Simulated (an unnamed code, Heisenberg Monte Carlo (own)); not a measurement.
**EuCuAs: the spin model worked by hand**

The couplings of EuCuAs come from one DFT run. What ordering temperature do they give in mean field, and can the program's values be reproduced by hand?

Calculated with the unnamed code; PBEsol with U = 6 eV on Eu f; plane-wave spin-polarised DFT, collinear, default PAW files, exchange couplings from one run's states.

In doubt: couplings from runs with rigid moments are approximate, which bears on exchange couplings and what follows from them.

### 1. The structure

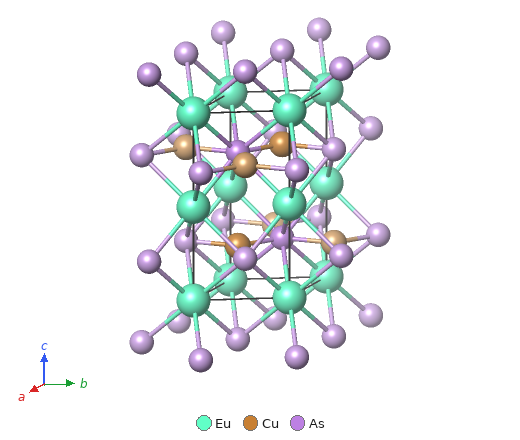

The starting structure, seen slightly off an axis (europium green, copper orange, arsenic purple). Some periodic images of atoms are drawn too.

### 2. Given

The input, input.yaml:

```yaml
crystal:
  lattice:
    - [4.1987926088, 0.0, 0.0]
    - [-2.0993963044, 3.6362610644, 0.0]
    - [0.0, 0.0, 8.33399635]
  atoms:
    - { symbol: Eu, position: [0.0, 0.0, 0.5], spin: 6.9 }
    - { symbol: Eu, position: [0.0, 0.0, 0.0], spin: 6.9 }
    - { symbol: Cu, position: [0.66666667, 0.33333333, 0.25] }
    - { symbol: Cu, position: [0.33333333, 0.66666667, 0.75] }
    - { symbol: As, position: [0.33333333, 0.66666667, 0.25] }
    - { symbol: As, position: [0.66666667, 0.33333333, 0.75] }
magnetization:
  spin_polarized: true
kpoints:
  mp_grid: { grid: [10, 10, 4] }
  band_path:
    path:
      - [0.0, 0.0, 0.0]
      - [0.5, 0.0, 0.0]
      - [0.3333333333, 0.3333333333, 0.0]
      - [0.0, 0.0, 0.0]
      - [0.0, 0.0, 0.5]
      - [0.5, 0.0, 0.5]
      - [0.3333333333, 0.3333333333, 0.5]
    npoints: 11
hamiltonian:
  xc: pbesol
  hubbard:
    sites: [{ species: Eu, l: f, u_eff: 6.0 }]
    projectors: ortho-atomic
scf:
  occupations: { method: fermi_dirac, width: 0.1 }
  lower_state_search: "off"
output:
  write_bands: true
  eigenstates:
    nscf_kmesh: { grid: [10, 10, 6] }
    top_band: c153
    exchange_couplings: { magnetic: [{ species: Eu }] }
checkpoint:
  read: ground.run
```

Command:

```bash
$ dft run input.yaml --threads 4 --pin off --max-ram 15360MiB --backend cpu --events-out ev --progress --plain --runs-dir out
```

Numbers of over 12 decimals in the logs are rounded to 6 here.

The log of the run:

```text
[...]
k-point 1 ↑: bands = [... 47 lower, 10.9652, 10.9652, 10.9829, 10.9829, 10.9896, 10.9903, 11.4830, 12.2154, ... 15 higher]
  k-point 2 ↑: bands = [... 47 lower, 10.9728, 10.9728, 10.9728, 10.9900, 10.9900, 11.0816, 11.0816, 12.5840, ... 15 higher]
  k-point 41 ↓: bands = [... 47 lower, 16.5479, 17.3914, 17.3914, 17.5156, 17.5156, 18.4520, 18.4520, 18.9792, ... 15 higher]
Occupation matrices written to <dir>
[key lines of the parts left out:]
SCF converged after 2 iterations
Magnetization: 14.0510 μB (58.0255 up, 43.9745 down)
Free energy (F): -40136.877502 eV
Fermi energy:    12.659338 eV
```

It took 25 min on 4 threads of Arm Neoverse V1, shared host; peak memory 5.2 GiB.

This run about the ferromagnetic state, at constrained moments, gave the couplings below. The convention is E = −Σ J_ij e_i·e_j over ordered pairs of unit vectors, so every pair counts twice and J > 0 favours parallel moments. The Eu atoms that carry the moments see the same couplings, so one of them stands for all; s is +1 for neighbours whose moment is parallel in this state and −1 for opposed ones.

```csv
distance (Å),neighbours z,s,J (meV)
4.17,2,+1,0.351
4.20,6,+1,0.528
5.92,12,+1,0.0101
7.27,6,+1,-0.0151
8.33,2,+1,0.0206
8.38,12,+1,0.0608
8.40,6,+1,0.0376
```

Shells beyond 8.40 Å are left out: from this cut on the running sum stays, over the next shells, within 2.5 % of the sum out to 11.8 Å, so closeness to the program's value is partly built in; the exercise shows the formula.

### 3. The molecular field

Replace the neighbours of one spin by their thermal mean, ⟨e_j⟩ = s_j m ẑ. Since each pair enters the energy twice, the spin feels E = −h e_z with h = 2 J₀ m and J₀ = Σ z s J. A classical unit vector in this field has m = L(h/k_BT), and the Langevin function starts as L(x) ≈ x/3. A solution with m ≠ 0 first appears where 2 J₀/(3 k_BT) = 1.

| distance (Å) | z × s × J | term (meV) | running J₀ (meV) | 2 J₀/3k_B (K) |
| --- | --- | --- | --- | --- |
| 4.17 | 2 × (+1) × (0.351) | 0.702 | 0.702 | 5.43 |
| 4.20 | 6 × (+1) × (0.528) | 3.17 | 3.87 | 29.9 |
| 5.92 | 12 × (+1) × (0.0101) | 0.121 | 3.99 | 30.9 |
| 7.27 | 6 × (+1) × (-0.0151) | -0.0906 | 3.90 | 30.2 |
| 8.33 | 2 × (+1) × (0.0206) | 0.0412 | 3.94 | 30.5 |
| 8.38 | 12 × (+1) × (0.0608) | 0.730 | 4.67 | 36.1 |
| 8.40 | 6 × (+1) × (0.0376) | 0.226 | 4.90 | 37.9 |

With k_B = 0.08617 meV/K: T = 2 × 4.897 / (3 × 0.08617) = 37.9 K. The program, summing all shells, gives 38.7 K.

### 4. Energies of other orders

The energy of a collinear order is −Σ z s J a spin, with the signs s of that order. Summed by program over every pair out to 11.8 Å, against the free energies of self-consistent runs at a smearing of 0.1 eV (meV a magnetic atom, above «ferro ++»; q in fractions of the reciprocal vectors of the smallest cell):

| typed order | from the couplings | self-consistent | largest moment (μB) |
| --- | --- | --- | --- |
| antiferro q=(0,0,1/2) +−+− | 1.62 | 1.66 | 6.91 |
| antiferro +− | 3.25 | 3.37 | 6.92 |
| antiferro q=(0,1/2,0) +−+− | 5.29 | 5.54 | 6.91 |
| antiferro q=(0,1/2,0) +−−+ | 6.27 | 6.40 | 6.91 |

### 5. What came out

```yaml
j0_from_the_table: 4.90 meV
mean_field_temperature_by_hand: 37.9 K
mean_field_temperature_of_the_program: 38.7 K
```

In words: The table gives J₀ = 4.90 meV and a mean-field temperature of 37.9 K, 2.1 % from the program's value. Summed by distance, the neighbours at 4.20 Å support the order most, with 3.17 meV. The couplings miss the energies of the other orders by up to 4 %; leaving out the last 1 Å of pairs moves the sums by up to 0.147 meV. Fluctuations lower the estimate: 30.9 K by Tyablikov, 29.4 K by Monte Carlo (own code), smoothed heat-capacity peak and 32.8 K by its susceptibility peak, against 38.7 K in mean field. The measured 14.5 K (Neel temperature of Eu helical order; “Weyl metallic state induced by helical magnetic order” (2023, arxiv:2305.00295)) is not set against the computed temperatures: the state computed is of another kind than the measured one, or its couplings lead away from it.

To bear in mind: In sibling runs with other settings (the kind of rotation and the Hubbard U; 1 of 2 at rigid moments) the mean-field temperature, where this order stays the lowest by its couplings, runs from 30.4 to 191 K. This exercise is set only for crystals whose listed pairs give the program's mean-field value within 4 %, so that agreement is no test of the method. Temperatures are for classical spins of fixed length. Couplings of f moments are uncertain: rigid ones can be several times the constrained ones, and both can miss. The cell is a computed entry of a database, at its computed volume; whether it is the phase that this substance takes at low temperature was not checked, so the results belong to this structure alone. The program's own search for lower states was off in the run that this rests on. The 4f shell is half filled, so it carries no orbital moment to first order.

[Logs and program files are shortened in this print: banners, set-up blocks, solver, clock and traceback lines can be left out without a mark of their own.]

[Logs are printed without paths, hosts, clocks, repeated set-up lines and the standing remarks that a program may print on its own settings, such as how far it seeks lower states.]

[Hosts, paths, dates, database ids (printed as entryN), source tags and the programs' standing remarks are cut or masked in the printed files.]

[Where a cell is said to come from a database of computed structures, the database is the Materials Project.]
